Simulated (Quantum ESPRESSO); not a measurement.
# BP: pressure against volume, fitted and tested on a withheld row

System: BP, 1 B and 1 P in the cell, space group F-43m. From the study “BP (F-43m): how pressure shifts the optical phonon”.

Method: DFT PBE, scalar-relativistic, plane waves, PseudoDojo norm-conserving pseudopotentials (Quantum ESPRESSO 7.5). Settings shared by all rows: cutoff 84 Ry, 12×12×12 k-mesh, fixed occupations, SCF threshold 1.00e-12 Ry.

Each row is one run; the cell is scaled evenly and the fractional positions agree within 0.0002.

Results; the value marked ? is withheld (times on 4 MPI ranks of AMD EPYC 9R14 (Zen 4), shared host):

```
volume (Å³/atom)  pressure (GPa)   time
          11.048           11.22    5 s
          11.401            5.21  5.2 s
          11.753            0.00  5.3 s
          12.106               ?  5.2 s
          12.459           -8.40  6.2 s
```

Q: What pressure should the row at volume = 12.106 Å³/atom hold? Fit a suitable law to the other rows.

**Law.** The bulk modulus is B = −dP/d ln V, and it changes with volume, so the pressure is fitted as a parabola in u = ln(V/11.753). In symbols, P = c0 + c1 u + c2 u², with pressure in GPa.

**Fit.** Least squares on 4 rows gives c0 = -0.0034714, c1 = -162.119 and c2 = 311.856.

```
volume (Å³/atom)          u  computed     fit  computed − fit
          11.048  -0.061859     11.22  11.218           0.002
          11.401  -0.030407      5.21   5.215          -0.005
          11.753          0      0.00  -0.003           0.003
          12.459   0.058335     -8.40  -8.399          -0.001
```

At V = 11.753, where u = 0, the slope gives B = −dP/d ln V = 162 GPa. The fit crosses zero pressure at u = -2.1e-5, V = 11.75 Å³/atom.

**Prediction.** At volume = 12.106 Å³/atom, u = 0.029593, so the law predicts -4.528 GPa. The computed value is -4.50 GPa, 0.028 above the prediction (0.6 % of it). The row lies between fitted rows, so this is an interpolation.

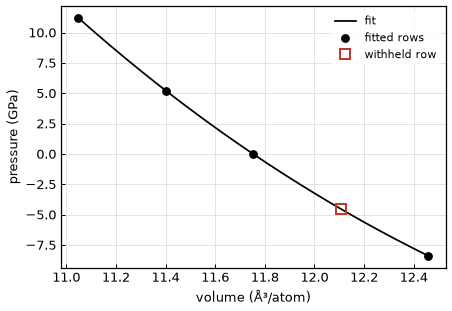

The rows, the fitted law and the withheld row.

[Host names and launcher messages were left out of these logs when they were recorded.]

[Logs are printed without paths, hosts, clocks, repeated set-up lines and the standing remarks that a program may print on its own settings, such as how far it seeks lower states.]

[Hosts, paths, dates, database ids (printed as entryN), source tags and the programs' standing remarks are cut or masked in the printed files.]
